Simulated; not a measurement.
# Two ways to exchange couplings in CrO₂

CrO₂ in the tetragonal space group P4₂/mnm, a = 4.421 Å and c = 2.917 Å. Both sets of couplings belong to the same ferromagnetic state, computed with PBEsol+U (a plane-wave cutoff of 420 eV and 8 × 8 × 10 k-points), with U = 3.5 eV on Cr d. One comes from small turns of the moments, whose directions were held while everything else could respond; the other from the magnetic force theorem: the moments turn rigidly by small angles and nothing else responds. Energies follow E = −Σ J(ij) e(i)·e(j) with each pair counted twice, so J > 0 favours parallel moments.

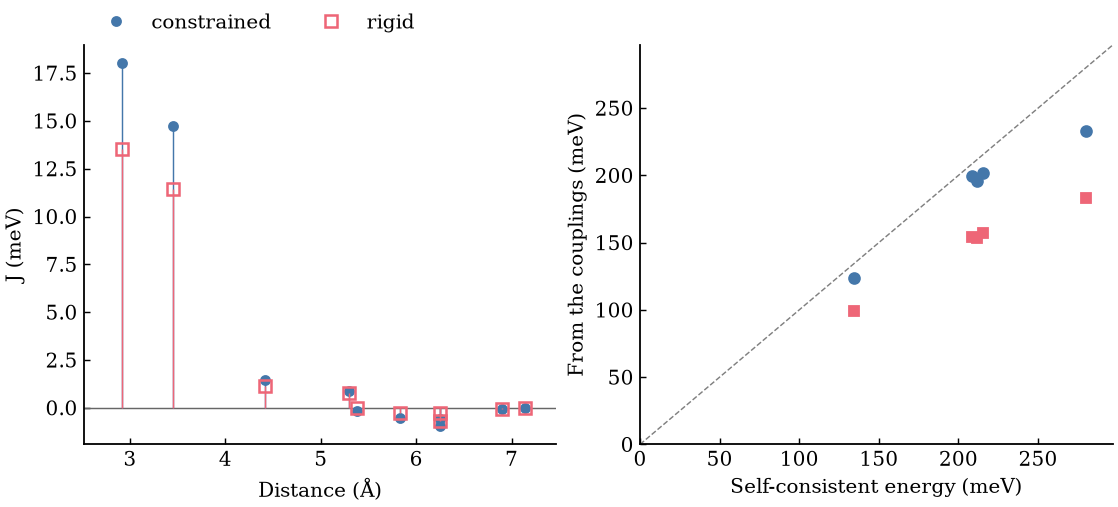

At 2.92 Å, where coupling is strongest, J is 18.0 meV with constrained and 13.5 meV with rigid moments. The second plot sets the energies of five other collinear orders, as the couplings predict them, against self-consistent runs (all per magnetic atom and from this state). The constrained set is off by 46.9 meV at most, the rigid one by 96.9 meV, and the constrained set is closer for every order. Rigid moments are the cheaper approximation; they can miss the size of a coupling and at times its sign. The measured Curie temperature is about 393 K (arXiv:cond-mat/0701671).

Run times and hardware (PBEsol+U, spin-polarised, CrO2, cutoff 420 eV), all on 4 threads of Arm Neoverse V2, shared host:

| run | atoms | k-mesh | runs | wall time |
| --- | --- | --- | --- | --- |
| SCF | 6 | 8×8×10 | 1 | 9.4 s |
| SCF | 12 | 8×4×10 | 1 | 25 s |
| SCF | 12 | 8×8×5 | 1 | 13 s |
| SCF | 12 | 7×7×14 | 1 | 22 s |
| SCF | 12 | 7×6×10 | 1 | 25 s |
| SCF, exchange couplings and bands, from a saved state | 6 | 8×8×10 | 2 | 38 s to 23 min each |

Each time is that of one step. Some steps read the files of earlier runs, which need not all be listed here.
